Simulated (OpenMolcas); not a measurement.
## Multiconfigurational calculation, with input and output: Tl²⁺

System: Tl²⁺.
Method: state-averaged CASSCF, active space 1 electron in the shells 6s 6p, basis ANO-RCC-VTZP, DKH3 scalar Hamiltonian, spin-orbit coupling by RASSI with atomic mean-field integrals (OpenMolcas).

### The input
```
&GATEWAY
Coord
1

Tl 0.0 0.0 0.0
Basis=ANO-RCC-VTZP
Group=XYZ
NoMove
AngMom=0.0 0.0 0.0
AMFI
&SEWARD
Relativistic=R03O02
&RASSCF
FileOrb=start.orb
Symmetry=1
Spin=2
nActEl=1 0 0
Inactive=20 19
Ras2=1 3
CIRoot=1 1 1
SDav=1
CIMx=300
Iter=120 100
PrWF=0.3
OrbListing=Nothing
MaxOrb=0
Atom
>>> COPY $Project.JobIph JOB001
&RASSCF
FileOrb=start.orb
Symmetry=2
Spin=2
nActEl=1 0 0
Inactive=20 19
Ras2=1 3
CIRoot=3 3 1
SDav=3
CIMx=300
Iter=120 100
PrWF=0.3
OrbListing=Nothing
MaxOrb=0
Atom
>>> COPY $Project.JobIph JOB002
&RASSI
NrOfJobIphs=2 1 3
1
1 2 3
IphNames
JOB001
JOB002
EJob
SpinOrbit
DIPRint=1.0
SOCoupling=1000.0
Subsets=2
MEES
Property=10
'ANGMOM' 1 'ANGMOM' 2 'ANGMOM' 3 'MLTPL  1' 1 'MLTPL  1' 2 'MLTPL  1' 3
'AMFI' 1 'AMFI' 2 'AMFI' 3 'MLTPL  2' 6
SOProperty=3
'ANGMOM' 1 'ANGMOM' 2 'ANGMOM' 3
```

The file start.orb holds starting orbitals from an earlier step. A driver script formed the levels outside the program, from RASSI's spin-orbit matrix and the active-space energies, averaged over the components of each term or state.

Hardware: 1 thread of Intel Xeon (Sapphire Rapids), 288 GiB of memory available, shared host.

Launched with:
```bash
OMP_NUM_THREADS=1 MOLCAS_MEM=2252 MOLCAS_PROJECT=a pymolcas a.inp > a.log  # once for each step of the input, in one work folder
```

### Log (extracts)
```
--- SEWARD ---
Basis set label: TL.ANO-RCC...8S7P5D3F2G.

      Electronic valence basis set:
      ------------------
      Associated Effective Charge  81.000000 au
      Associated Actual Charge     81.000000 au
      Nuclear Model: Point charge

      Shell  nPrim  nBasis  Cartesian Spherical Contaminant
         s      25       8        X
         p      22       7        X
         d      16       5                 X
         f      12       3                 X
         g       4       2                 X
Relativistic=R03O02
                  Relativistic Douglas-Kroll-Hess integrals:
                    - DKH order of Hamiltonian: 3
                    - DKH order of Properties : 2
--- RASSCF ---
Wave function specifications:
      -----------------------------

      Number of closed shell electrons          78
      Number of electrons in active shells       1
      Max number of holes in RAS1 space          0
      Max nr of electrons in RAS3 space          0
      Number of inactive orbitals               39
      Number of active orbitals                  4
      Number of secondary orbitals              50
      Spin quantum number                      0.5
      State symmetry                             1
Orbital specifications:
      -----------------------

      Symmetry species                           1   2
                                                ag  au
      Frozen orbitals                            0   0
      Inactive orbitals                         20  19
      Active orbitals                            1   3
      RAS1 orbitals                              0   0
      RAS2 orbitals                              1   3
      RAS3 orbitals                              0   0
      Secondary orbitals                        30  20
      Deleted orbitals                           0   0
      Number of basis functions                 51  42
      Number of CSFs                             1
      Number of root(s) required                 1
      Iter CI   SX   CI       RASSCF       Energy    max ROT     max BLB   max BLB  Level Ln srch  Step   QN
          iter iter root      energy       change     param      element    value   shift minimum  type update
 Nr of preliminary CI iterations:   1
 ###############################################################################
 ###############################################################################
 ###                                                                         ###
 ###                                                                         ###
 ###    WARNING: Problems in orbital optimization.                           ###
 ###                                                                         ###
 ###                                                                         ###
 ###############################################################################
 ###############################################################################
  Warning: In symmetry  2, orbital p=  20 has diagonal density matrix element D(p,p) close to zero. D(p,p)=  0.000000E+00
  Warning: In symmetry  2, orbital p=  21 has diagonal density matrix element D(p,p) close to zero. D(p,p)=  0.000000E+00
        ...
  Warning: In symmetry  2, orbital p=  20 has diagonal density matrix element D(p,p) close to zero. D(p,p)=  0.000000E+00
  Warning: In symmetry  2, orbital p=  21 has diagonal density matrix element D(p,p) close to zero. D(p,p)=  0.000000E+00
  Warning: In symmetry  2, orbital p=  22 has diagonal density matrix element D(p,p) close to zero. D(p,p)=  0.000000E+00
        4   1    1    1  -249.07984415   -7.28E-12   0.00E+00   21  22 1 -3.20E-08   0.50   0.00    SX    NO
      Convergence after  4 iterations
        5   1    1    1  -249.07984415   -7.28E-12   0.00E+00   21  22 1 -3.20E-08   0.50   0.00    SX    NO
      Natural orbitals and occupation numbers for root  1
      sym 1:   1.000000
      sym 2:   0.000000   0.000000   0.000000
::    RASSCF root number  1 Total energy: -20249.07984415
--- RASSCF ---
Wave function specifications:
      -----------------------------

      Number of closed shell electrons          78
      Number of electrons in active shells       1
      Max number of holes in RAS1 space          0
      Max nr of electrons in RAS3 space          0
      Number of inactive orbitals               39
      Number of active orbitals                  4
      Number of secondary orbitals              50
      Spin quantum number                      0.5
      State symmetry                             2
Orbital specifications:
      -----------------------

      Symmetry species                           1   2
                                                ag  au
      Frozen orbitals                            0   0
      Inactive orbitals                         20  19
      Active orbitals                            1   3
      RAS1 orbitals                              0   0
      RAS2 orbitals                              1   3
      RAS3 orbitals                              0   0
      Secondary orbitals                        30  20
      Deleted orbitals                           0   0
      Number of basis functions                 51  42
      Number of CSFs                             3
      Number of root(s) required                 3
      Iter CI   SX   CI       RASSCF       Energy    max ROT     max BLB   max BLB  Level Ln srch  Step   QN
          iter iter root      energy       change     param      element    value   shift minimum  type update
 Nr of preliminary CI iterations:   1
 ###############################################################################
 ###############################################################################
 ###                                                                         ###
 ###                                                                         ###
 ###    WARNING: Problems in orbital optimization.                           ###
 ###                                                                         ###
 ###                                                                         ###
 ###############################################################################
 ###############################################################################
  Warning: In symmetry  1, orbital p=  21 has diagonal density matrix element D(p,p) close to zero. D(p,p)=  0.000000E+00
      Total energies have been shifted. Add               -20000.00 au
        ...
 ###############################################################################
 ###############################################################################
  Warning: In symmetry  1, orbital p=  21 has diagonal density matrix element D(p,p) close to zero. D(p,p)=  0.000000E+00
        4   1    1    0  -248.75528297   -3.64E-12   0.00E+00   18  27 1 -1.71E-08   0.50   0.00    SX    NO
      Convergence after  4 iterations
        5   1    1    0  -248.75528297    0.00E+00   0.00E+00   18  27 1 -1.71E-08   0.50   0.00    SX    NO
      Natural orbitals and occupation numbers for root  1
      sym 1:   0.000000
      sym 2:   1.000000   0.000000   0.000000
      Natural orbitals and occupation numbers for root  2
      sym 1:   0.000000
      sym 2:   0.000000   0.000000   1.000000
      Natural orbitals and occupation numbers for root  3
      sym 1:   0.000000
      sym 2:  -0.000000   1.000000   0.000000
::    RASSCF root number  1 Total energy: -20248.75528298
::    RASSCF root number  2 Total energy: -20248.75528297
::    RASSCF root number  3 Total energy: -20248.75528297
--- RASSI ---
SPIN-FREE ENERGIES:
  (Shifted by EMIN (a.u.) =     -20249.0798441491)

 SF State       Relative EMIN(au)   Rel lowest level(eV)    D:o, cm**(-1)      L_eff

     1             0.0000000000        0.0000000000              0.0000         0.0
     2             0.3245611705        8.8317593722          71232.9433         1.0
     3             0.3245611799        8.8317596260          71232.9453         1.0
     4             0.3245611799        8.8317596260          71232.9453         1.0
     Dipole printing threshold changed to   1.00000000E+00

++ Dipole transition strengths (spin-free states):
   -----------------------------------------------
     for osc. strength at least  1.00000000E+00

  ( Max oscillator strength is only   0.42909459394810440      )
--
Eigenvalues of complex Hamiltonian:
   -----------------------------------
  (Shifted by EMIN (a.u.) =     -20249.0798441491)

 SO State       Relative EMIN(au)   Rel lowest level(eV)    D:o, cm**(-1)     J-value

     1             0.0000000000        0.0000000000              0.0000         0.4
     2             0.0000000000        0.0000000000              0.0000         0.4
     3             0.2917798730        7.9397348223          64038.2801         0.4
     4             0.2917798730        7.9397348223          64038.2801         0.4
     5             0.3409518254        9.2777718117          74830.2762         1.0
     6             0.3409518254        9.2777718117          74830.2762         1.0
     7             0.3409518319        9.2777719902          74830.2776         1.3
     8             0.3409518319        9.2777719902          74830.2776         1.3
Weights of the five most important spin-orbit-free states for each spin-orbit state.

 SO State  Total energy (au)           Spin-free states, spin, and weights
 -------------------------------------------------------------------------------------------------------
    1         0.000000       1 0.5  1.0000    4 0.5  0.0000    3 0.5  0.0000    2 0.5  0.0000
    2         0.000000       1 0.5  1.0000    4 0.5  0.0000    3 0.5  0.0000    2 0.5  0.0000
    3         0.291780       2 0.5  0.3333    3 0.5  0.3333    4 0.5  0.3333    1 0.5  0.0000
    4         0.291780       2 0.5  0.3333    3 0.5  0.3333    4 0.5  0.3333    1 0.5  0.0000
    5         0.340952       2 0.5  0.6667    4 0.5  0.1667    3 0.5  0.1667    1 0.5  0.0000
    6         0.340952       2 0.5  0.6667    4 0.5  0.1667    3 0.5  0.1667    1 0.5  0.0000
    7         0.340952       3 0.5  0.5000    4 0.5  0.5000    2 0.5  0.0000    1 0.5  0.0000
    8         0.340952       3 0.5  0.5000    4 0.5  0.5000    2 0.5  0.0000    1 0.5  0.0000
 -------------------------------------------------------------------------------------------------------
```

### Spin-orbit levels, grouped by J and assigned

| Configuration | Level | E (cm⁻¹) | LS purity (%) | Landé g |
| --- | --- | --- | --- | --- |
| 6s | ²S₁/₂ | 0 | 100 | 2.002 |
| 6p | ²P°₁/₂ | 64,040 | 100 | 0.666 |
| 6p | ²P°₃/₂ | 74,830 | 100 | 1.334 |

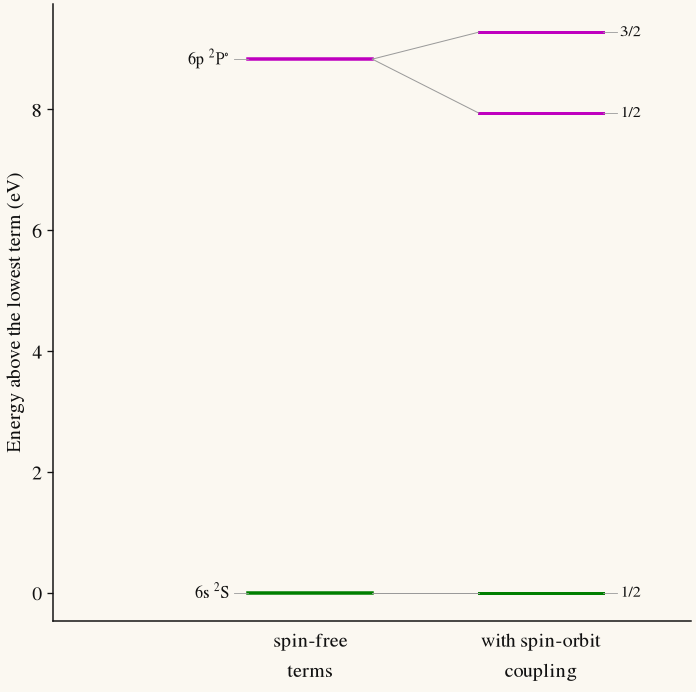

Terms of Tl²⁺ without and with spin-orbit coupling; numbers at the right are J. 6s ²S (at 0) gives the one level J = 1/2; 6p ²P° (at 8.83 eV) splits over 1.34 eV into J = 1/2, 3/2 from the bottom up (normal). The ground level lies 0 below the lowest term.

### Results in brief

```
                                 quantity                   value
                                  outcome               converged
                             lowest level                6s ²S₁/₂
                      first excited level  6p ²P°₁/₂, 64,038 cm⁻¹
      energy of the lowest spin-free term    −20249.07984 hartree
    energy of the lowest spin-orbit level    −20249.07984 hartree
largest spread among components of a term                0.0 cm⁻¹
                                wall time                    13 s
```

### Notes

Caveats: spin-orbit splittings of 6p ions too small.
